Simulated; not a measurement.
## Geometry relaxation of H2O

The run: geometry relaxation of H2O. Method and program: RKS PBE0-D4/def2-TZVP.

Figures and captions count atoms from 1; the log counts them from 0 in places.

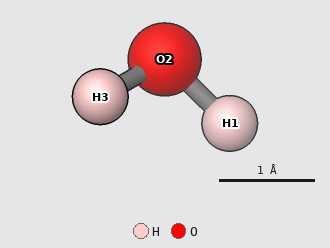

**Figure 1.** The starting structure (ball-and-stick view, seen at a tilt; atoms are numbered from 1 in the order of the input).

### The input
```yaml
crystal:
  periodic: [false, false, false]
  atoms:
    - {symbol: H, position_ang: [1.075535, -0.837335, 1.368276]}
    - {symbol: O, position_ang: [1.411317, -0.281293, 2.081699]}
    - {symbol: H, position_ang: [1.004281, -0.616466, 2.883308]}
basis:
  gaussian: {orbitals: def2-TZVP}
hamiltonian: {xc: pbe0, dispersion: d4}
relax: {f_tol: 0.005, max_steps: 200}
```

Launch command:
```bash
dft run in.yaml --threads 8 --pin off --events-out ev --progress --plain --max-ram 19148MiB
```

### Log
```
Functional definition: PBE0
  name "PBE0"
  cite "Adamo & Barone, J. Chem. Phys. 110, 6158 (1999) doi:10.1063/1.478522"
  cite "Perdew, Burke & Ernzerhof, Phys. Rev. Lett. 77, 3865 (1996) doi:10.1103/PhysRevLett.77.3865"
  parent pbe
  parameter a = 0.25
  parameter kappa = 0.804
  parameter beta = 0.06672455060314922
  exchange = (1 - a)*pbe_x(kappa = kappa, mu = beta*pi^2/3) + a*exact_x
  correlation = pbe_c(beta = beta)
239 factors; their error is unknown
mean field evaluation 1: about -2074.4220 eV, gradient 5.0e1 eV
mean field evaluation 2: about -2069.5926 eV, gradient 7.3e1 eV
mean field evaluation 4: about -2078.3284 eV, gradient 1.7e-1 eV
mean field evaluation 8: about -2078.3320 eV, gradient 2.6e-1 eV
mean field -2078.33207983 eV, -76.3772951897 hartree, gradient 1.5e-5 eV, S^2 0.000000; 0 other end points of the search recorded, 0 dependent functions left out
the calculation of the forces begins
reference -2078.33209387 eV, -76.3772957057 hartree; 5, 5 occupied and 38, 38 virtual orbitals, 239 factors
relax step   1: F+E_penalty+E_count = -2078.33634032 eV  Δ(F+E_penalty+E_count) = +0.000e0 eV  max|allowed force component| = 2.473e-1 eV/Å  Δτ_max = 0.0000 Å  (23 SCF iters, accepted)
these checks for a lower state are left out or cut short: starts, cluster_reference, orbital_swaps, neighbouring_geometries, increment
239 factors; their error is unknown
mean field evaluation 16: about -2078.3292 eV, gradient 4.0e-1 eV
mean field -2078.33300343 eV, -76.3773291315 hartree, gradient 1.2e-5 eV, S^2 0.000000; 0 other end points of the search recorded, 0 dependent functions left out
the calculation of the forces begins
reference -2078.33301744 eV, -76.3773296461 hartree; 5, 5 occupied and 38, 38 virtual orbitals, 239 factors
relax step   2: F+E_penalty+E_count = -2078.33725890 eV  Δ(F+E_penalty+E_count) = -9.186e-4 eV  max|allowed force component| = 5.662e-2 eV/Å  Δτ_max = 0.0039 Å  (27 SCF iters, accepted)
these checks for a lower state are left out or cut short: starts, cluster_reference, orbital_swaps, neighbouring_geometries, increment
239 factors; their error is unknown
mean field -2078.33307204 eV, -76.3773316526 hartree, gradient 1.2e-5 eV, S^2 0.000000; 0 other end points of the search recorded, 0 dependent functions left out
the calculation of the forces begins
reference -2078.33308603 eV, -76.3773321670 hartree; 5, 5 occupied and 38, 38 virtual orbitals, 239 factors
relax step   3: F+E_penalty+E_count = -2078.33732691 eV  Δ(F+E_penalty+E_count) = -6.800e-5 eV  max|allowed force component| = 1.305e-2 eV/Å  Δτ_max = 0.0015 Å  (28 SCF iters, accepted)
these checks for a lower state are left out or cut short: starts, cluster_reference, orbital_swaps, neighbouring_geometries, increment
239 factors; their error is unknown
mean field evaluation 32: about -2078.3295 eV, gradient 2.6e-1 eV
mean field -2078.33307679 eV, -76.3773318272 hartree, gradient 1.2e-5 eV, S^2 0.000000; 0 other end points of the search recorded, 0 dependent functions left out
the calculation of the forces begins
reference -2078.33309079 eV, -76.3773323418 hartree; 5, 5 occupied and 38, 38 virtual orbitals, 239 factors
relax step   4: F+E_penalty+E_count = -2078.33733263 eV  Δ(F+E_penalty+E_count) = -5.719e-6 eV  max|allowed force component| = 2.304e-4 eV/Å  Δτ_max = 0.0005 Å  (27 SCF iters, accepted)
```

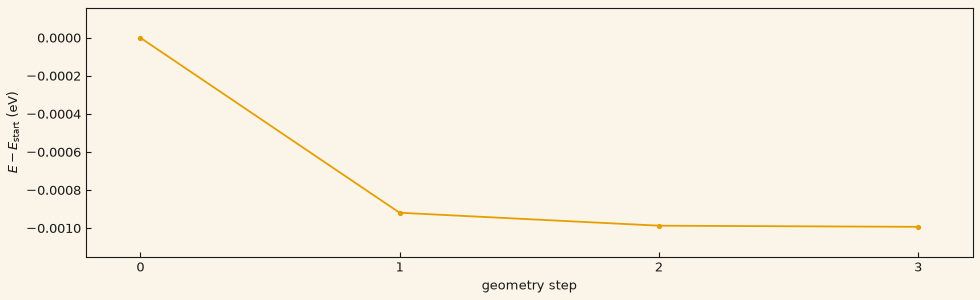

**Figure 2.** Progress of the relaxation, step by step (the first geometry is step 0 here and step 1 in the log). The largest move after the best rigid fit is that of H1, 0.006 Å. By element the largest moves are H 0.006 Å, O 0.002 Å. Distances before and after: H1–O2 0.965 → 0.960 Å. After 3 geometry steps the energy has fallen by 0.001 eV. The largest force component goes from 0.25 to 0.00023 eV/Å. (Atoms are counted from 1 in the order of the input.)

```
239 factors; their error is unknown
mean field -2078.33307679 eV, -76.3773318272 hartree, gradient 1.2e-5 eV, S^2 0.000000; 1 other end points of the search recorded, 0 dependent functions left out
the calculation of the forces begins
reference -2078.33309079 eV, -76.3773323418 hartree; 5, 5 occupied and 38, 38 virtual orbitals, 239 factors
Total energy: -2078.33734663 eV, -76.3774887410 hartree
Atom 0 at     1.075289    -0.836483     1.373945 Å, force     0.000037     0.000017    -0.000142 eV/Å
Atom 1 at     1.412276    -0.280519     2.079731 Å, force    -0.000175    -0.000167     0.000230 eV/Å
Atom 2 at     1.003568    -0.618091     2.879608 Å, force     0.000138     0.000151    -0.000088 eV/Å
Dipole moment:    -0.274957    -0.329469     0.034693 e Å
```

### Trajectory as extended XYZ (Å, eV, eV/Å), 4 frames, from step=1 to step=4
```
3
Properties=species:S:1:pos:R:3:forces:R:3 step=1 energy=-2078.33634
H     1.0755   -0.8373    1.3683    0.0742   0.1411   0.2473
O     1.4113   -0.2813    2.0817   -0.0528  -0.1084  -0.2152
H     1.0043   -0.6165    2.8833   -0.0213  -0.0326  -0.0321
3
Properties=species:S:1:pos:R:3:forces:R:3 step=2 energy=-2078.33726
H     1.0756   -0.8365    1.3721    0.0088   0.0223   0.0566
O     1.4116   -0.2812    2.0802    0.0028  -0.0063  -0.0481
H     1.0039   -0.6174    2.8810   -0.0116  -0.0160  -0.0085
3
Properties=species:S:1:pos:R:3:forces:R:3 step=3 energy=-2078.33733
H     1.0755   -0.8363    1.3736   -0.0061  -0.0077  -0.0012
O     1.4120   -0.2809    2.0797    0.0102   0.0131   0.0027
H     1.0037   -0.6179    2.8800   -0.0041  -0.0053  -0.0016
3
Properties=species:S:1:pos:R:3:forces:R:3 step=4 energy=-2078.33733
H     1.0753   -0.8365    1.3739    0.0000   0.0000  -0.0001
O     1.4123   -0.2805    2.0797   -0.0002  -0.0002   0.0002
H     1.0036   -0.6181    2.8796    0.0001   0.0002  -0.0001
```

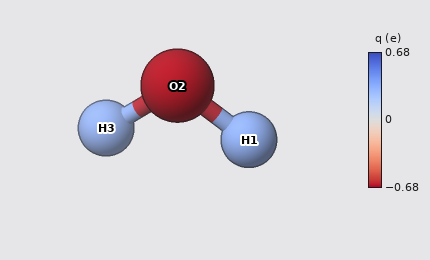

**Figure 3.** Mulliken charges, as the colour of each atom (ball-and-stick view, seen at a tilt; atoms are numbered from 1 in the order of the input; Mulliken charges depend strongly on the basis). By element: H +0.32 and O −0.65 e.

### Key numbers

```csv
quantity,value
outcome,converged
total energy,−2078.3373 eV
mean-field energy,−2078.3331 eV
dispersion energy,−0.0043 eV
SCF solution under orbital rotations,stable
largest force (length of the vector) at the end,under 0.001 eV/Å
dipole moment,2.07 D
hardware,"8 threads of Arm Neoverse V1, 23 GiB of memory available, shared host"
wall time,0.55 s (CPU time 2.2 s)
peak memory,0.58 GiB
```
